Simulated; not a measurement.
## The substitutional impurity Fe_Si in SiC (P6_3mc) at charge 0

How does the lattice of SiC (P6_3mc) respond to Fe_Si at charge 0, and which states lie at the filling edge? The model is a cell of 108 host atoms with 1 Si taken out and 1 Fe put in.

Method: plane-wave PAW DFT, r2SCAN; relaxation and single points of a defect supercell.

### 1. The structure

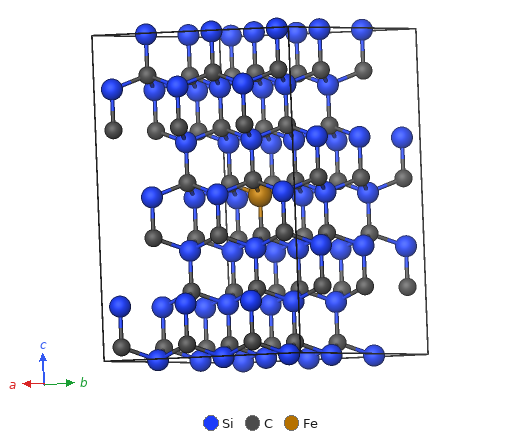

The starting structure, seen slightly off an axis (silicon blue, carbon dark grey, iron orange). Some periodic images of atoms are drawn too.

The cell holds 108 atoms: 53 Si, 54 C and 1 Fe. Cell: a = 9.236 Å, b = 9.236 Å, c = 15.108 Å, α = 90.0°, β = 90.0°, γ = 120.0°. It derives from SiC (space group P6_3mc). Nearest the centre at fractional (0.667, 0.667, 0.500): Fe101 at 0.00 Å, C71 at 1.89 Å, C107 at 1.89 Å, C59 at 1.89 Å, C104 at 1.89 Å, Si77 at 3.08 Å, Si53 at 3.08 Å, Si5 at 3.08 Å.

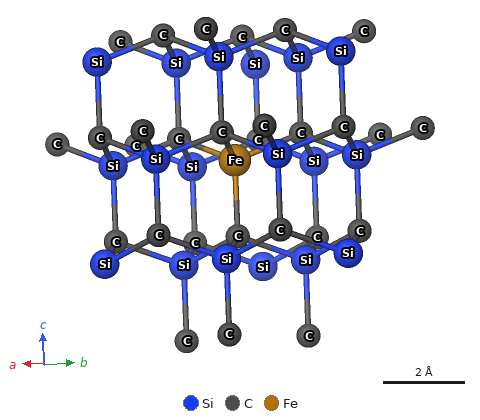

The atoms within 5 Å of the centre.

Screening for the image-charge correction: ε∞ = (7.09, 7.09, 7.35), ε0 = (10.43, 10.43, 10.95), computed on the host (DFPT, PBEsol, on the r2SCAN cell), and a cell off the functional's own equilibrium shifts the ionic part.

The cell's shortest repeat is 9.2 Å.

The total moment is held at 2 μB.

### 2. Relaxation, r2SCAN

Random displacements of about 0.05 Å break the site symmetry at the start, so that the relaxation can reach a distorted minimum if there is one. Forces are taken at one point at (¼, ¼, ¼). The moment is locked at 2 μB to get this spin state; other moments, where tried, are runs of their own.

File q0_M2.relax/input.yaml:

```yaml
crystal:
  lattice:
    - [3.07866498, 0.0, 0.0]
    - [-1.53933249, 2.66620208, 0.0]
    - [0.0, 0.0, 15.1078644]
  atoms:
    - { symbol: Si, position: [0.33333333, 0.66666667, 0.8329854] }
    - { symbol: Si, position: [0.66666667, 0.33333333, 0.3329854] }
    - { symbol: Si, position: [0.66666667, 0.33333333, 0.66650102] }
    - { symbol: Si, position: [0.33333333, 0.66666667, 0.16650102] }
    - { symbol: Si, position: [0.0, 0.0, 0.49972248] }
    - { symbol: Si, position: [0.0, 0.0, 0.99972248] }
    - { symbol: C, position: [0.0, 0.0, 0.87436694] }
    - { symbol: C, position: [0.0, 0.0, 0.37436694] }
    - { symbol: C, position: [0.33333333, 0.66666667, 0.70799668] }
    - { symbol: C, position: [0.66666667, 0.33333333, 0.20799668] }
    - { symbol: C, position: [0.66666667, 0.33333333, 0.54152848] }
    - { symbol: C, position: [0.33333333, 0.66666667, 0.04152848] }
  supercell: [3, 3, 1]
  defects: [{ substitution: { at: 100, symbol: Fe } }]
basis:
  ecutwfc: 500
  xc_grid: 2
hamiltonian:
  xc: r2scan
  pseudopotentials: { kind: paw, paw: { folder: soft_1 } }
kpoints:
  mp_grid: { grid: [1, 1, 1], shift: [0.25, 0.25, 0.25] }
magnetization:
  spin_polarized: true
  initial_magnetization: 2
  spin_locking: { lock_magnetization: hard }
scf:
  occupations: { method: fixed }
  max_iter: 80
output:
  forces: true
  charged_corrections:
    epsilon: [7.09, 7.09, 7.35]
    static_epsilon: [10.43, 10.43, 10.95]
relax:
  f_tol: 0.02
  max_steps: 80
  random_displacement: { amplitude: 0.05, seed: 9434 }
checkpoint:
  write: "../q0_M2.relax.run"
  compress: false
  write_wavefunctions: true
  write_every: 100000
```

Command:

```
$ dft run input.yaml --threads 4 --pin off --max-ram 15073MiB --backend cpu --events-out ev --progress --plain --runs-dir out
```

Numbers of over 12 decimals in the logs are rounded to 6 here.

The log of the run:

```text
[... repeated set-up lines and file paths are left out, and long positions are rounded to six places ...]
Warning: This run holds its total moment fixed (magnetization.spin_locking.lock_magnetization: hard) and mixes its density by anderson or broyden (scf.mixing.algorithm, typed or taken by auto). [...]
Engine: dft, aarch64-unknown-linux-gnu
Pseudopotentials: kind: paw
Pseudopotential: Si, paw, valence charge 4, recommended cutoff 500 eV (meta_gga), soft_1/Si.paw
Pseudopotential: C, paw, valence charge 4, recommended cutoff 500 eV (meta_gga), soft_1/C.paw
Pseudopotential: Fe, paw, valence charge 16, recommended cutoff 500 eV (meta_gga), soft_1/Fe.paw
Functional definition: r2SCAN
  parameter k0 = 0.174
  parameter k1 = 0.065
  parameter a1 = 4.9479
  exchange = r2scan_x(k0 = k0, k1 = k1, a1 = a1)
  correlation = r2scan_c
Crystal: 108 atoms, lattice volume = 1116.095 Å³
Basis set: ecut = 500 eV, 28399 PW (Γ), exchange–correlation on 144×144×240 points (8 copies of the dense FFT grid, shifted against one another)
Bands: 331, of which v1, the nominal top of the filled ones, is band 222 counted from 1 (221 counted from 0)
Symmetry: 1 space group operations
k-points: 1
Non-local potential: Si, projectors of the file, l = 0: 2, l = 1: 2, l = 2: 1
Non-local potential: C, projectors of the file, l = 0: 2, l = 1: 2, l = 2: 1
Non-local potential: Fe, projectors of the file, l = 0: 3, l = 1: 2, l = 2: 3, l = 3: 1
PAW form: soft (Blöchl's): semilocal exchange-correlation on the pseudo side does not see the compensation charge
PAW frozen core: Si, regenerated for the run's functional (the file was generated under x = pbe(κ = 0.804, μ = 0.219515), c = pbe(β = 0.066725))
PAW frozen core: C, regenerated for the run's functional (the file was generated under x = pbe(κ = 0.804, μ = 0.219515), c = pbe(β = 0.066725))
PAW frozen core: Fe, regenerated for the run's functional (the file was generated under x = pbe(κ = 0.804, μ = 0.219515), c = pbe(β = 0.066725))
PAW one-centre angular grid: Si, 302 points (default); XC on 160 Gauss nodes
PAW one-centre angular grid: C, 302 points (default); XC on 219 of its mesh's 2255 points in the sphere
PAW one-centre angular grid: Fe, 590 points (default); XC on 160 Gauss nodes
Initial density: superposition of atomic densities (chi_scale 0.1, normalization cell, long waves kept (reshape's long-wave potential 0.33 eV rms))
Starting moments: Σ|m| = 2 μB on 108 of 108 sites
Initial wavefunctions: pseudopotential atomic-orbital guess
Functional: x = r2scan, c = r2scan; τ floored in thin density (d = 2e-4 eV/Å³)
SCF iter   1: F=—  HF=-52049.339909 eV  |F-HF|=—  |Δ(HF+E_count)|=         —  Δρ=7.67e-2 (↑7.67e-2 ↓7.31e-2)  dr2=3.32e2  dr2_τ=7.25e0  dr2_m=2.81e-1  M=2.000 μB ∫|m|=2.009 μB  β_m=1.20  ethr=3.10e-3  ⟨swp⟩=4.0  Hψ=2234  notcnv=0  defer=212
preconditioner: auto → Resta (q_TF=auto, 2.340 Å⁻¹)  ε∞=4.0  [insulator: Δε(μ)=0.090 eV  Ē_g=13.507 eV  n_scr=244 (ndim 8)  ℏωp=23.2 eV  f_vac=0.000  ε∞_Penn≈4.0]
spin=Collinear: Resta preconditioning applied to the charge; magnetization (m = ρ↑ − ρ↓) channel mixes plain (no charge-response kernel on spin).
SCF iter   2: F=—  HF=-51995.651753 eV  |F-HF|=—  |Δ(HF+E_count)|=    5.37e1  Δρ=6.09e-2 (↑5.29e-2 ↓6.09e-2)  dr2=1.61e2  dr2_τ=6.15e-1  dr2_m=5.55e-1  M=2.000 μB ∫|m|=2.186 μB  β_m=1.20  ethr=3.10e-3  ⟨swp⟩=4.0  Hψ=1162  notcnv=0  defer=208  κ⁻¹=1.0e0(r=1)
SCF iter   3: F=—  HF=-51983.263981 eV  |F-HF|=—  |Δ(HF+E_count)|=    1.24e1  Δρ=4.88e-2 (↑4.02e-2 ↓4.88e-2)  dr2=1.10e2  dr2_τ=3.13e-1  dr2_m=5.46e-1  M=2.000 μB ∫|m|=2.073 μB  β_m=1.20  ethr=3.10e-3  ⟨swp⟩=4.0  Hψ=1361  notcnv=0  defer=212  κ⁻¹=1.3e-1(r=2)
SCF iter   4: F=—  HF=-51973.508563 eV  |F-HF|=—  |Δ(HF+E_count)|=    9.76e0  Δρ=2.01e-2 (↑1.49e-2 ↓2.01e-2)  dr2=6.61e0  dr2_τ=4.17e-2  dr2_m=9.24e-1  M=2.000 μB ∫|m|=2.297 μB  β_m=1.20  ethr=3.10e-3  ⟨swp⟩=3.5  Hψ=1153  notcnv=0  defer=210  κ⁻¹=1.1e-2(r=3)
SCF iter   5: F=—  HF=-51973.716573 eV  |F-HF|=—  |Δ(HF+E_count)|=   2.08e-1  Δρ=1.01e-2 (↑1.01e-2 ↓1.00e-2)  dr2=2.56e0  dr2_τ=1.61e-2  dr2_m=3.77e-3  M=2.000 μB ∫|m|=2.217 μB  β_m=1.20  ethr=1.49e-3  ⟨swp⟩=2.0  Hψ=1128  notcnv=0  defer=212  κ⁻¹=1.8e-3(r=4)
SCF iter   6: F=—  HF=-51974.626083 eV  |F-HF|=—  |Δ(HF+E_count)|=   9.10e-1  Δρ=4.57e-3 (↑4.57e-3 ↓4.57e-3)  dr2=5.44e-1  dr2_τ=3.97e-3  dr2_m=4.26e-3  M=2.000 μB ∫|m|=2.291 μB  β_m=1.20  ethr=5.77e-4  ⟨swp⟩=2.0  Hψ=909  notcnv=0  defer=212  κ⁻¹=5.8e-4(r=5)
SCF iter   7: F=—  HF=-51974.969715 eV  |F-HF|=—  |Δ(HF+E_count)|=   3.44e-1  Δρ=1.51e-3 (↑1.28e-3 ↓1.51e-3)  dr2=4.25e-2  dr2_τ=5.83e-4  dr2_m=8.51e-4  M=2.000 μB ∫|m|=2.400 μB  β_m=1.20  ethr=1.23e-4  ⟨swp⟩=2.5  Hψ=1018  notcnv=0  defer=214  κ⁻¹=2.0e-5(r=6)
SCF iter   8: F=—  HF=-51975.007768 eV  |F-HF|=—  |Δ(HF+E_count)|=   3.81e-2  Δρ=9.79e-4 (↑8.11e-4 ↓9.79e-4)  dr2=1.50e-2  dr2_τ=2.16e-4  dr2_m=1.97e-3  M=2.000 μB ∫|m|=2.442 μB  β_m=1.20  ethr=9.57e-6  ⟨swp⟩=3.0  Hψ=1021  notcnv=0  defer=214  κ⁻¹=1.1e-5(r=7)
SCF iter   9: F=—  HF=-51975.030636 eV  |F-HF|=—  |Δ(HF+E_count)|=   2.29e-2  Δρ=4.22e-4 (↑4.22e-4 ↓4.02e-4)  dr2=2.60e-3  dr2_τ=3.84e-5  dr2_m=5.63e-4  M=2.000 μB ∫|m|=2.505 μB  β_m=1.20  ethr=3.37e-6  ⟨swp⟩=3.0  Hψ=912  notcnv=0  defer=214  κ⁻¹=1.4e-6(r=8)
SCF iter  10: F=—  HF=-51975.036954 eV  |F-HF|=—  |Δ(HF+E_count)|=   6.32e-3  Δρ=2.50e-4 (↑2.40e-4 ↓2.50e-4)  dr2=6.75e-4  dr2_τ=1.19e-5  dr2_m=1.98e-4  M=2.000 μB ∫|m|=2.536 μB  β_m=1.20  ethr=5.85e-7  ⟨swp⟩=2.5  Hψ=909  notcnv=0  defer=213  κ⁻¹=8.6e-7(r=8)
SCF iter  11: F=—  HF=-51975.041621 eV  |F-HF|=—  |Δ(HF+E_count)|=   4.67e-3  Δρ=1.98e-4 (↑1.33e-4 ↓1.98e-4)  dr2=2.41e-4  dr2_τ=4.71e-6  dr2_m=1.16e-4  M=2.000 μB ∫|m|=2.571 μB  β_m=1.20  ethr=1.52e-7  ⟨swp⟩=3.0  Hψ=922  notcnv=0  defer=214  κ⁻¹=8.0e-7(r=8)
SCF iter  12: F=—  HF=-51975.042933 eV  |F-HF|=—  |Δ(HF+E_count)|=   1.31e-3  Δρ=1.85e-4 (↑1.09e-4 ↓1.85e-4)  dr2=2.40e-4  dr2_τ=3.09e-6  dr2_m=6.40e-5  M=2.000 μB ∫|m|=2.586 μB  β_m=1.20  ethr=5.42e-8  ⟨swp⟩=2.5  Hψ=909  notcnv=0  defer=214  κ⁻¹=2.8e-6(r=8)
SCF iter  13: F=—  HF=-51975.043519 eV  |F-HF|=—  |Δ(HF+E_count)|=   5.87e-4  Δρ=1.52e-4 (↑9.85e-5 ↓1.52e-4)  dr2=1.66e-4  dr2_τ=2.06e-6  dr2_m=3.68e-5  M=2.000 μB ∫|m|=2.594 μB  β_m=1.20  ethr=5.41e-8  ⟨swp⟩=2.0  Hψ=906  notcnv=0  defer=214  κ⁻¹=3.6e-6(r=8)
SCF iter  14: F=—  HF=-51975.044603 eV  |F-HF|=—  |Δ(HF+E_count)|=   1.08e-3  Δρ=6.03e-5 (↑4.72e-5 ↓6.03e-5)  dr2=3.87e-5  dr2_τ=4.97e-7  dr2_m=2.19e-6  M=2.000 μB ∫|m|=2.618 μB  β_m=1.20  ethr=3.73e-8  ⟨swp⟩=3.0  Hψ=1350  notcnv=0  defer=214  κ⁻¹=3.8e-6(r=8)
[...]
SCF iter   4: F=—  HF=-51978.662794 eV  |F-HF|=—  |Δ(HF+E_count)|=   1.22e-5  Δρ=8.42e-5 (↑8.42e-5 ↓8.17e-5)  dr2=1.87e-4  dr2_τ=1.98e-6  dr2_m=7.03e-7  M=2.000 μB ∫|m|=2.757 μB  β_m=1.20  ethr=9.82e-8  ⟨swp⟩=2.0  Hψ=908  notcnv=0  defer=204  κ⁻¹=4.5e-2(r=3)
SCF iter   5: F=—  HF=-51978.662838 eV  |F-HF|=—  |Δ(HF+E_count)|=   4.39e-5  Δρ=3.11e-5 (↑3.00e-5 ↓3.11e-5)  dr2=2.52e-5  dr2_τ=2.62e-7  dr2_m=3.93e-7  M=2.000 μB ∫|m|=2.757 μB  β_m=1.20  ethr=4.21e-8  ⟨swp⟩=2.0  Hψ=905  notcnv=0  defer=204  κ⁻¹=4.8e-3(r=4)
SCF iter   6: F=—  HF=-51978.662372 eV  |F-HF|=—  |Δ(HF+E_count)|=   4.66e-4  Δρ=1.53e-5 (↑1.48e-5 ↓1.53e-5)  dr2=6.03e-6  dr2_τ=4.87e-8  dr2_m=9.20e-8  M=2.000 μB ∫|m|=2.757 μB  β_m=1.20  ethr=5.68e-9  ⟨swp⟩=2.0  Hψ=904  notcnv=0  defer=202  κ⁻¹=1.3e-3(r=5)
SCF iter   7: F=—  HF=-51978.662375 eV  |F-HF|=—  |Δ(HF+E_count)|=   2.97e-6  Δρ=7.66e-6 (↑6.84e-6 ↓7.66e-6)  dr2=1.11e-6  dr2_τ=1.17e-8  dr2_m=2.84e-8  M=2.000 μB ∫|m|=2.758 μB  β_m=1.20  ethr=1.36e-9  ⟨swp⟩=2.0  Hψ=904  notcnv=0  defer=202  κ⁻¹=6.6e-5(r=6)
SCF iter   8: F=—  HF=-51978.662376 eV  |F-HF|=—  |Δ(HF+E_count)|=   7.92e-7  Δρ=4.53e-6 (↑3.39e-6 ↓4.53e-6)  dr2=2.65e-7  dr2_τ=4.29e-9  dr2_m=1.06e-8  M=2.000 μB ∫|m|=2.758 μB  β_m=1.20  ethr=2.50e-10  ⟨swp⟩=2.0  Hψ=904  notcnv=0  defer=202  κ⁻¹=2.2e-5(r=7)
SCF iter   9: F=—  HF=-51978.662377 eV  |F-HF|=—  |Δ(HF+E_count)|=   4.71e-7  Δρ=3.13e-6 (↑1.70e-6 ↓3.13e-6)  dr2=8.48e-8  dr2_τ=1.45e-9  dr2_m=7.22e-9  M=2.000 μB ∫|m|=2.758 μB  β_m=1.20  ethr=2.25e-11  ⟨swp⟩=4.5  Hψ=1908  notcnv=0  κ⁻¹=4.4e-6(r=8)
SCF iter  10: F=—  HF=-51978.662377 eV  |F-HF|=—  |Δ(HF+E_count)|=   2.09e-7  Δρ=2.50e-6 (↑1.25e-6 ↓2.50e-6)  dr2=4.47e-8  dr2_τ=7.88e-10  dr2_m=6.00e-9  M=2.000 μB ∫|m|=2.758 μB  β_m=1.20  ethr=1.91e-11  ⟨swp⟩=4.0  Hψ=1561  notcnv=0  κ⁻¹=6.6e-6(r=8)
SCF iter  11: F=-51978.662377 eV  HF=-51978.662377 eV  |F-HF|=1.20e-7  |Δ(HF+E_count)|=   2.76e-7  Δρ=1.51e-6 (↑7.18e-7 ↓1.51e-6)  dr2=1.39e-8  dr2_τ=2.60e-10  dr2_m=3.26e-9  M=2.000 μB ∫|m|=2.758 μB  ethr=1.01e-11  ⟨swp⟩=4.5  Hψ=1775  notcnv=0
SCF 7 converged in 11 iterations: F = -51978.662377 eV  dr2 = 1.39e-8
relax step   7: F+E_penalty+E_count = -51978.66237724 eV  Δ(F+E_penalty+E_count) = -1.024e-3 eV  max|allowed force component| = 1.689e-2 eV/Å  Δτ_max = 0.0078 Å  (11 SCF iters, accepted)
NSCF: frozen V_eff on 1 k-points
the band table was solved once a step of the walk had ended and its energy, with any forces and stress, was formed, with the checks that follow a solve (3456 applications of the Hamiltonian). They found nothing against the state; [...]
iter 1 solved again at ethr=3.12e-12 eV; its pass at ethr=3.10e-3 eV (dr2=1.38e-8 eV) is discarded
SCF iter   1: F=—  HF=-51978.662377 eV  |F-HF|=—  |Δ(HF+E_count)|=         —  Δρ=1.51e-6 (↑7.18e-7 ↓1.51e-6)  dr2=1.39e-8  dr2_τ=2.60e-10  dr2_m=3.26e-9  M=2.000 μB ∫|m|=2.758 μB  β_m=1.20  ethr=3.12e-12  ⟨swp⟩=2.0  Hψ=1842  notcnv=0
SCF iter   2: F=-51978.662377 eV  HF=-51978.662377 eV  |F-HF|=1.04e-7  |Δ(HF+E_count)|=   4.98e-8  Δρ=1.43e-6 (↑5.80e-7 ↓1.43e-6)  dr2=1.11e-8  dr2_τ=2.01e-10  dr2_m=2.87e-9  M=2.000 μB ∫|m|=2.758 μB  ethr=3.12e-12  ⟨swp⟩=3.5  Hψ=1559  notcnv=0
SCF 8 converged in 2 iterations: F = -51978.662377 eV  dr2 = 1.11e-8
NSCF: frozen V_eff on 1 k-points
the band table was solved once a step of the walk had ended and its energy, with any forces and stress, was formed, with the checks that follow a solve (2134 applications of the Hamiltonian). They found nothing against the state; [...]
SCF converged after 2 iterations
Stability not checked: this state was not tested for a lower state beside it, because the mixer in use, unlike msr1, does not test its closes by its own steps (another_mixer; see scf.mixing.algorithm and scf.lower_state_search)
Magnetization: 2.0000 μB (223.0000 up, 221.0000 down)
Absolute magnetization: 2.7654 μB (∫|ρ↑−ρ↓|, with the PAW one-centre terms)
Spin contamination: 0.1711 ħ² per cell (⟨S²⟩ above its minimum at these occupations)
Per-site moments (μB) at R_I (Å): [(-6.420397029506433e-6, 0.776448), (7.010861799315901e-5, 0.775738), (-0.000152951, 0.776248), [... 105 left out ...]
Free energy (F): -51978.662377 eV
Harris-Foulkes:  -51978.662377 eV  (|F-HF|=1.04e-7)
Internal energy: -51978.662377 eV  (E = F + TS)
E sigma→0 (E₀):  -51978.662377 eV
Fermi energy:    10.228677 (↑ 10.189206, ↓ 10.228677) eV
--- Per-component energies (eV) ---
  E_band       = 1001.145156
  E_kinetic    = 7492.874864
  E_local      = -9317.748418  (includes V_loc(G=0)·N_el)
  E_nonlocal   = 2651.382447
  E_hartree    = 3591.510197
  E_xc         = -5528.581531
  E_vxc        = -6464.542507  (∫ρ·V_xc dr)
  E_paw        = -34349.122165  (= ΣΔE_a)
  E_vpaw       = -848.771958  (= ΣTr[D̂ρ^β])
  E_aug_tail   = -0.000412  (compensation charges beyond the density's cutoff)
  E_vtau       = 304.929741  (kinetic-family band-sum trace: ∫τ·v_τ [+ j·A + Jᵃ·Aᵃ] dr)
  E_ewald      = -16513.299140
  E_core_change = -5.678218  (= ΣΔE_core)
  E_smearing   = -0.000000  (= −TS)
  E_closure    = 0.000000  (closes the sum)
  Σ components = -51978.662377   (vs F -51978.662377, Δ=0.00e0)
--- Forces (eV/Å), atoms counted from 1 ---
  atom   1  Si    -0.00159350    -0.00357618     0.00161488
  atom   2  Si     0.00390010    -0.00237503    -0.00631198
  [... 2 atoms left out ...]
  atom   5  Si     0.00225212     0.01018921    -0.00360583
  [... 47 atoms left out ...]
  atom  53  Si    -0.01688764    -0.00253864    -0.00429523
  [... 5 atoms left out ...]
  atom  59  C      0.00455007     0.00430439     0.00638824
  [... 5 atoms left out ...]
  atom  65  Si    -0.00502195    -0.00719109    -0.00280409
  [... 5 atoms left out ...]
  atom  71  C      0.00585993     0.00072863    -0.00524385
  [... 5 atoms left out ...]
  atom  77  Si    -0.00076011     0.01029089    -0.00122789
  [... 11 atoms left out ...]
  atom  89  Si     0.01125191    -0.00310636     0.00241993
  [... 11 atoms left out ...]
  atom 101  Fe    -0.00532888    -0.01209826     0.00836365
  [... 2 atoms left out ...]
  atom 104  C     -0.00007471     0.01556178    -0.01423886
  [... 2 atoms left out ...]
  atom 107  C     -0.01113986    -0.00126035    -0.00464925
  [... 1 atom left out ...]
  max |Σ_I F_I| component: 9.99e-2 eV/Å
--- Band table (eV) ---
  k-point 0 ↑: bands = ["-81.8284", "-47.4244", "-46.0925", "-46.0841", [... 323 left out ...] "18.1416", "18.1895", "18.2180", "18.2436"]
  k-point 0 ↓: bands = ["-78.8726", "-43.9333", "-43.5993", "-43.3752", [... 323 left out ...] "18.1527", "18.1950", "18.2285", "18.2474"]
--- Relaxed structure (7 steps of the walk, 6 accepted, 0 SCFs on fresh bases) ---
  F+E_penalty+E_count = -51978.66237724 eV   max|allowed force component| = 1.689e-2 eV/Å
  atoms:
    - { symbol: Si, position: [0.112208, 0.222459, 0.832974] }
    - { symbol: Si, position: [0.221906, 0.111886, 0.332957] }
    [... 2 atoms left out ...]
    - { symbol: Si, position: [0.001142, 0.001732, 0.500130] }
    [... 47 atoms left out ...]
    - { symbol: Si, position: [0.333010, 0.333485, 0.499792] }
    [... 5 atoms left out ...]
    - { symbol: C, position: [0.550520, 0.438834, 0.541716] }
    [... 5 atoms left out ...]
    - { symbol: Si, position: [0.332150, 0.665643, 0.499316] }
    [... 5 atoms left out ...]
    - { symbol: C, position: [0.554313, 0.780846, 0.541408] }
    [... 5 atoms left out ...]
    - { symbol: Si, position: [0.669124, 0.002730, 0.499344] }
    [... 11 atoms left out ...]
    - { symbol: Si, position: [0.666473, 0.334847, 0.499187] }
    [... 11 atoms left out ...]
    - { symbol: Fe, position: [0.667885, 0.668132, 0.500519] }
    [... 2 atoms left out ...]
    - { symbol: C, position: [0.665181, 0.666993, 0.373099] }
    [... 2 atoms left out ...]
    - { symbol: C, position: [0.896684, 0.784932, 0.542624] }
    [... 1 atom left out ...]
```

Wall time 11 min (4 threads of Arm Neoverse V2, shared host); peak memory 5.4 GiB; 45 min of CPU time.

The steps of the relaxation:

```
step  energy less that of the first step (eV)  largest force component (eV/Å)
   1                                   0.0000                          2.5192
   2                                  -2.7078                          1.3305
   3                                  -3.2177                          1.5957
   4                                  -3.5929                          0.3523
   5                                  -3.5810                          0.7327
   6                                  -3.6165                          0.0612
   7                                  -3.6176                          0.0169
```

Relaxation step 5 was tried and not accepted.

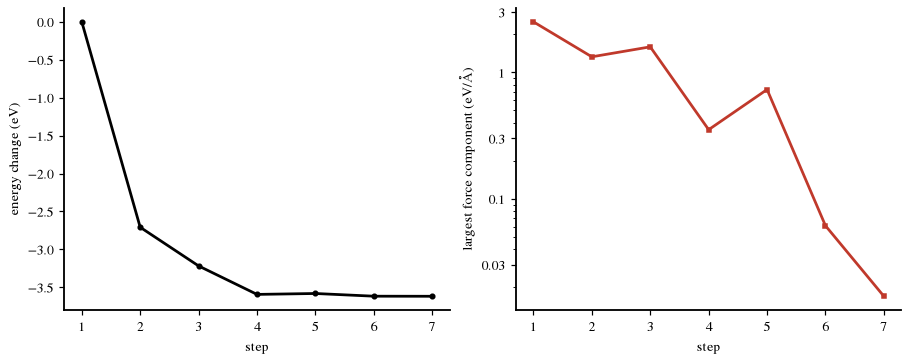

Energy and largest force along the relaxation.

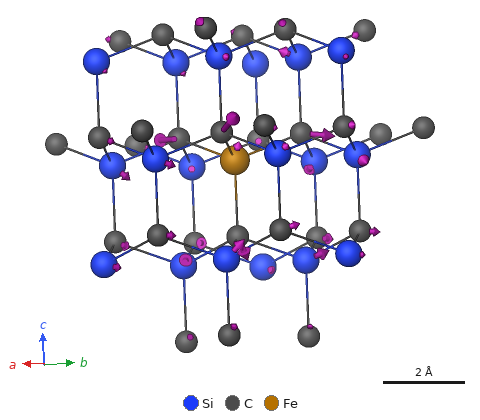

Displacements in the relaxation from the typed sites near the centre, exaggerated, the mean shift taken out; the longest in the cell stands for 0.07 Å.

The atoms that moved most (Å, from the sites as typed, ahead of the random displacement, the mean shift of all atoms taken out):

```
atom      dx      dy      dz  length
C107   0.038   0.052   0.015   0.066
 C59  -0.022  -0.050   0.001   0.055
 C71  -0.027   0.019  -0.004   0.033
C104  -0.016  -0.003  -0.021   0.027
Si50  -0.019  -0.012   0.008   0.024
Si62  -0.020   0.008   0.007   0.022
Si98  -0.005   0.015   0.015   0.021
Si77   0.009   0.016  -0.008   0.020
```

The largest force component ends at 0.0169 eV/Å, within the tolerance of 0.02 eV/Å. The energy fell by 3.62 eV, counted from the randomly displaced start.

Neighbours of Fe101 at the end:

```
atom  distance (Å)
 C71         1.912
C104         1.925
 C59         1.937
C107         1.938
Si29         3.064
Si63         3.070
Si89         3.072
Si51         3.072
Si99         3.074
Si98         3.078
 Si5         3.080
Si77         3.085
Si65         3.089
Si53         3.092
Si50         3.095
Si62         3.097
```

(Continued in part 2 of 2.)

[Logs are printed without paths, hosts, clocks, repeated set-up lines and the standing remarks that a program may print on its own settings, such as how far it seeks lower states.]

[Hosts, paths, dates, database ids (printed as entryN), source tags and the programs' standing remarks are cut or masked in the printed files.]

[A defect's name tells the site on which it was built; relaxed atoms can leave that site.]

[For some hosts the program warned that the k-mesh of the response run may be too coarse for force constants and the static dielectric constant; such warnings are not shown here.]
